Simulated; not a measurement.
# Energy of RbBr along a strain of the cell

System: RbBr (2 atoms in the cell).
Method: DFT, PBEsol, all-electron LAPW, Dirac equation with spin-orbit coupling; levels at fixed fractional wave vectors of a strained or displaced cell.

The 5 runs differ only in the geometry, by a strain of the cell at fixed fractional positions. Against run 3, the strain is εxx = η, εyy = η and εzz = −0.24 η. The structure derives from an entry of the Crystallography Open Database.

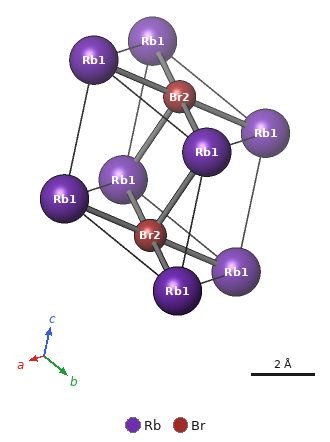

Figure 1. The structure of run 3 (ball-and-stick view of the reduced cell, seen slightly off an axis; atoms are numbered from 1 in the order of the input).

### Input of run 3
```yaml
crystal:
  lattice:
    - [3.40779914469, 3.40779914469, 0.0]
    - [-3.40779914469, 3.40779914469, 0.0]
    - [0.0, 3.40779914469, 3.42572211768]
  atoms:
    - { symbol: Rb, position: [0.0, 0.0, 0.0] }
    - { symbol: Br, position: [0.5, 0.5, 0.0] }
kpoints:
  mp_grid: { grid: [6, 6, 6] }
scf:
  occupations: { method: fixed }
  convergence: { dr2_threshold: 1.0e-10 }
hamiltonian:
  xc: pbesol
  pseudopotentials: { kind: all_electron, lapw: { basis_error: 0.0005 } }
magnetization:
  noncollinear: true
  spin_orbit: true
output:
  forces: true
  stress: true
  eigenstates:
    kpoints:
      - [0.0, 0.0, 0.0]
      - [-0.5, -0.5, -0.5]
      - [-0.5, 0.5, 0.0]
      - [0.0, 0.0, -0.5]
      - [0.0, -0.5, -0.5]
      - [0.0, 0.5, 0.0]
      - [-0.5, 0.0, 0.0]
      - [-0.5, 0.0, -0.5]
  eigenvalues: true
```

Command:
```bash
dft run input.yaml --threads 1 --pin off --max-ram 3072MiB --backend cpu --events-out ev --progress --plain --runs-dir out
```

Lattice vectors (Å) and fractional positions of run 3:
```
   3.407799    3.407799    0.000000
  -3.407799    3.407799    0.000000
   0.000000    3.407799    3.425722
Rb  0.000000  0.000000  0.000000
Br  0.500000  0.500000  0.000000
```

Run 4 differs from it as follows:
```diff
-    - [3.40779914469, 3.40779914469, 0.0]
-    - [-3.40779914469, 3.40779914469, 0.0]
-    - [0.0, 3.40779914469, 3.42572211768]
+    - [3.45917300115, 3.45917300115, 0.0]
+    - [-3.45917300115, 3.45917300115, 0.0]
+    - [0.0, 3.45917300115, 3.41302403212]
```

### Results, with one run withheld

| run | strain parameter η (%) | free energy per atom, from the lowest run given (meV) | pressure (GPa) | gap on the mesh (eV) |
| --- | --- | --- | --- | --- |
| 1 | −1.5065 | 3.52 | 0.55 | 4.13 |
| 2 | −0.5024 | 0.64 | 0.24 | 4.09 |
| 3 | 0.0000 | 0.00 | 0.10 | 4.08 |
| 4 | 1.5086 | ? | ? | ? |
| 5 | 2.5152 | 3.45 | −0.43 | 3.97 |

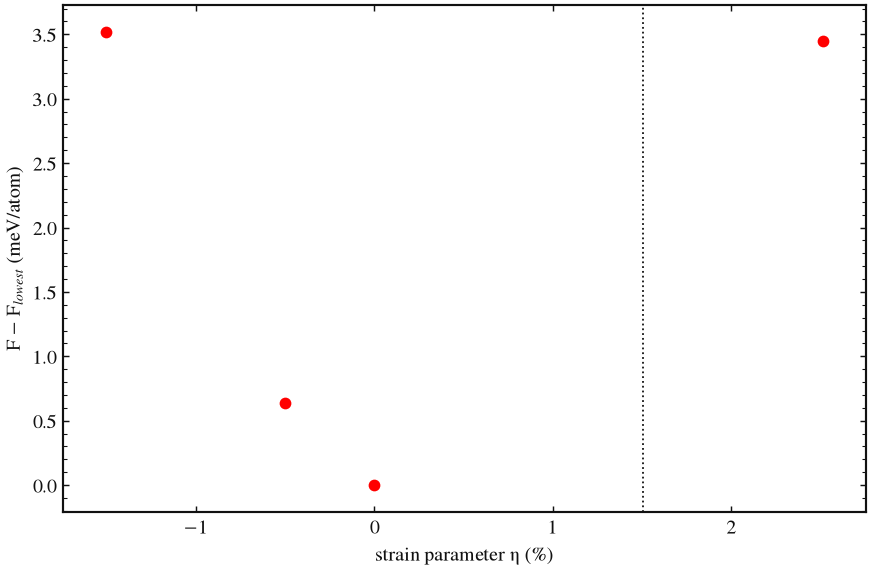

Figure 2. Free energy per atom of the runs given; the dotted line marks run 4.

What should run 4 give?

A quadratic polynomial in the coordinate, fitted to the 4 runs given, misses them by at most 0.04 meV per atom. With x = η − 0.1266, it reads F = −0.13783 − 0.71633 x + 0.92909 x² (meV per atom). At run 4 it gives 0.65 meV per atom, and the run itself gives 0.87. The fit has its minimum at η = 0.5121 %. The gap on the mesh goes, without turning, from 4.13 eV in run 1 to 3.97 eV in run 5; run 4 has 4.01 eV. These are gaps of this functional on this mesh, which can miss the band edges; they aren't the measured gap.

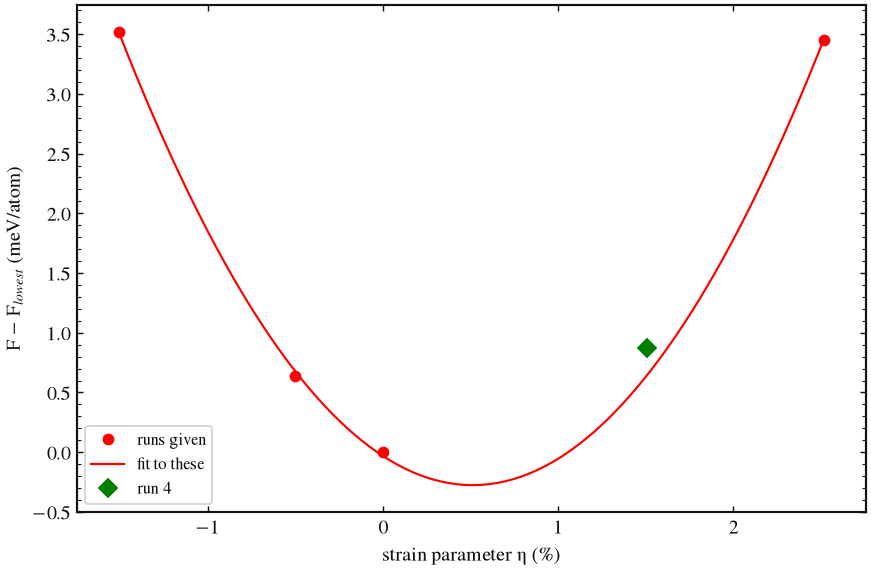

Figure 3. The fit and the withheld run.

### Output, shortened to warnings, some set-up lines, iterations and results (run 4)
```
Basis set: ecut = 130.16661355157888 eV, 283 PW (Γ), exchange–correlation at level 2
Symmetry: 16 space group operations + 16 with time reversal
k-points: 30 of 216
Initial density: superposition of atomic densities (chi_scale 0.1, normalization cell, long waves kept (reshape's long-wave potential 0.00 eV rms))
[...]
SCF iter   1: F=—  HF=-151966.278223 eV  |F-HF|=—  |Δ(HF+E_count)|=         —  Δρ=1.30e-2  dr2=3.94e-1  dr2_m=0.00e0 (ungated)  ethr=7.87e-4  |M|=0.00e0 ∫|m|=0.00e0 μB  …
SCF iter   2: F=—  HF=-151966.092063 eV  |F-HF|=—  |Δ(HF+E_count)|=   1.86e-1  Δρ=6.91e-3  dr2=1.11e-1  dr2_m=0.00e0 (ungated)  ethr=7.87e-4  |M|=0.00e0 ∫|m|=0.00e0 μB  …
SCF iter   3: F=—  HF=-151966.077010 eV  |F-HF|=—  |Δ(HF+E_count)|=   1.51e-2  Δρ=1.99e-3  dr2=8.58e-3  dr2_m=0.00e0 (ungated)  ethr=1.72e-5  |M|=0.00e0 ∫|m|=0.00e0 μB  …
SCF iter   4: F=—  HF=-151966.083971 eV  |F-HF|=—  |Δ(HF+E_count)|=   6.96e-3  Δρ=3.98e-4  dr2=3.18e-4  dr2_m=0.00e0 (ungated)  ethr=1.72e-5  |M|=0.00e0 ∫|m|=0.00e0 μB  …
SCF iter   5: F=—  HF=-151966.084566 eV  |F-HF|=—  |Δ(HF+E_count)|=   5.95e-4  Δρ=6.29e-5  dr2=6.89e-6  dr2_m=0.00e0 (ungated)  ethr=6.36e-7  |M|=0.00e0 ∫|m|=0.00e0 μB  …
SCF iter   6: F=—  HF=-151966.084593 eV  |F-HF|=—  |Δ(HF+E_count)|=   2.76e-5  Δρ=6.57e-6  dr2=7.85e-8  dr2_m=0.00e0 (ungated)  ethr=1.38e-8  |M|=0.00e0 ∫|m|=0.00e0 μB  …
SCF iter   7: F=—  HF=-151966.084593 eV  |F-HF|=—  |Δ(HF+E_count)|=   3.42e-7  Δρ=2.54e-6  dr2=1.27e-8  dr2_m=0.00e0 (ungated)  ethr=1.57e-10  |M|=0.00e0 ∫|m|=0.00e0 μB  …
SCF iter   8: F=—  HF=-151966.084593 eV  |F-HF|=—  |Δ(HF+E_count)|=   9.49e-9  Δρ=4.69e-7  dr2=3.65e-10  dr2_m=0.00e0 (ungated)  ethr=2.53e-11  |M|=0.00e0 ∫|m|=0.00e0 μB  …
SCF iter   9: F=-151966.084593 eV  HF=-151966.084593 eV  |F-HF|=5.82e-11  |Δ(HF+E_count)|=   1.48e-9  Δρ=8.48e-8  dr2=1.27e-11  dr2_m=0.00e0 (ungated)  ethr=1.07e-11 …
SCF 1 converged in 9 iterations: F = -151966.084593 eV  dr2 = 1.27e-11
NSCF: frozen V_eff on 8 k-points
SCF converged after 9 iterations
Magnetization: |M| = 0.0000 μB,  M = (+0.0000, +0.0000, +0.0000) μB
Absolute magnetization: 0.0000 μB (∫|m|)
  site 0: m = (+0.0000, +0.0000, +0.0000) μB, |m| = 0.0000 μB  (R = 1.73 Å)
  site 1: m = (+0.0000, +0.0000, +0.0000) μB, |m| = 0.0000 μB  (R = 1.69 Å)
Free energy (F): -151966.084593 eV
Harris-Foulkes:  -151966.084593 eV  (|F-HF|=5.82e-11)
Internal energy: -151966.084593 eV  (E = F + TS)
E sigma→0 (E₀):  -151966.084593 eV
Fermi energy:    2.635649 eV
--- Per-component energies (eV) ---
  E_band       = -4296.050629
  E_kinetic    = 156059.303659
  E_xc         = -5159.187021
  E_electrostatic = -302866.201231  (all electrons and nuclei)
  E_smearing   = -0.000000  (= −TS)
  E_closure    = 0.000000  (closes the sum)
  E_atoms      = -151959.762303  (free atoms, spherical and without spin; not in F)
  Σ components = -151966.084593   (vs F -151966.084593, Δ=0.00e0)
  Basis errors (estimates in eV, not in F): energy 2.4e-4 per atom: plane waves 2.2e-4 (1.1e-4 summed), levels above the bands 0.0e0, relativity 2.7e-8, radial functions 1.9e-5, core shells 6.0e-8; eigenvalues (radial functions only) 5.5e-6; not estimated: angular momenta, meshes, grids; target …
--- Forces (eV/Å), atoms counted from 1 ---
  atom   1  Rb    -0.00000000     0.00000000     0.00000000
  atom   2  Br     0.00000000    -0.00000000     0.00000000
  max |Σ_I F_I| component: 1.62e-27 eV/Å
--- Stress (GPa, compression-positive) ---
       -0.363316      -0.000000       0.000000
       -0.000000      -0.363316       0.000000
        0.000000       0.000000      -0.001219
  P = ⅓ Tr σ = -0.2426 GPa (-2.426 kbar)
```

Cost: 5 timed runs behind this (inputs of 2 atoms) took 35 to 39 s of wall time each (median 37 s), on one thread of Intel Xeon 6975P-C (Granite Rapids). The hosts were shared with other jobs. The program was a development build.
